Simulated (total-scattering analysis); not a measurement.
# Cu₃Au-type CuAu₃ on heating

500 atoms of Cu₃Au-type CuAu₃ were heated step by step at zero pressure. The method: classical molecular dynamics, EAM universal-3 functions (Foiles, Baskes and Daw, Phys. Rev. B 33, 7983 (1986)). Each point is an average over 5.2 ps; the energy holds the mean potential energy and 3/2 kT of motion. The run at 1130 K is left out, neither a sound crystal nor a full liquid.

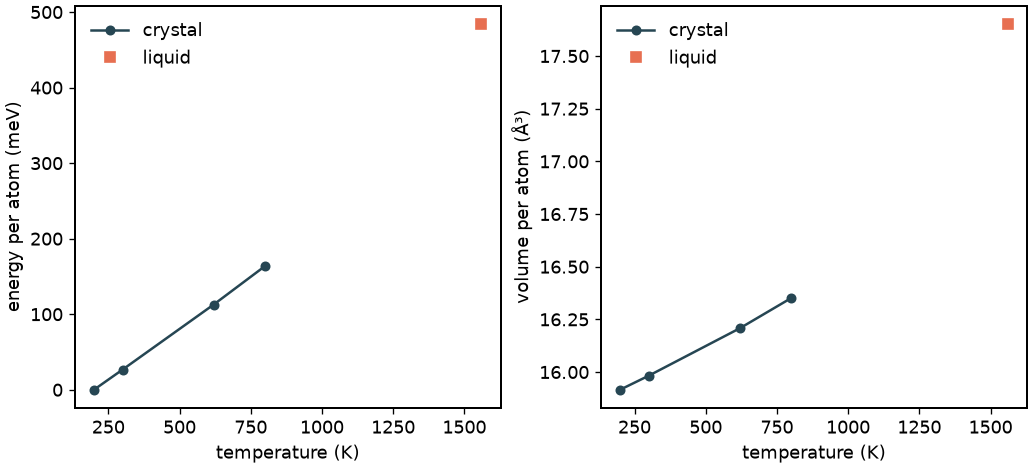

In the crystal the energy rises in a nearly straight line. Up to 620 K its slope is 3.12 k per atom (k is Boltzmann's constant). Classical mechanics gives 3 k for atoms on harmonic springs, half in motion and half in the springs: the rule of Dulong and Petit. Quantum effects, which this run leaves out, would lower it at low temperature. The volume per atom grows with it. A straight line up to 620 K means a linear expansion coefficient of 14 × 10⁻⁶ per K (a third of the relative slope of the volume). That is this potential's value, not a measured one. The crystal still holds at 800 K, and the run at 1560 K is liquid. The melting point can't be read off from that: a small perfect crystal without a surface overheats, so it may even lie below 800 K.

| T (K) | state | energy from the first point (meV/atom) | volume (Å³/atom) |
| --- | --- | --- | --- |
| 200 | crystal | 0.0 | 15.916 |
| 300 | crystal | 26.5 | 15.982 |
| 620 | crystal | 112.7 | 16.207 |
| 800 | crystal | 163.6 | 16.351 |
| 1560 | liquid | 484.3 | 17.652 |

Values given without a source come from calculations.

Cost of the run (LAMMPS, dynamics of 29056 steps in all, CuAu3, 500 atoms): 18 s of wall time on 1 thread of Arm Neoverse V1, shared host.
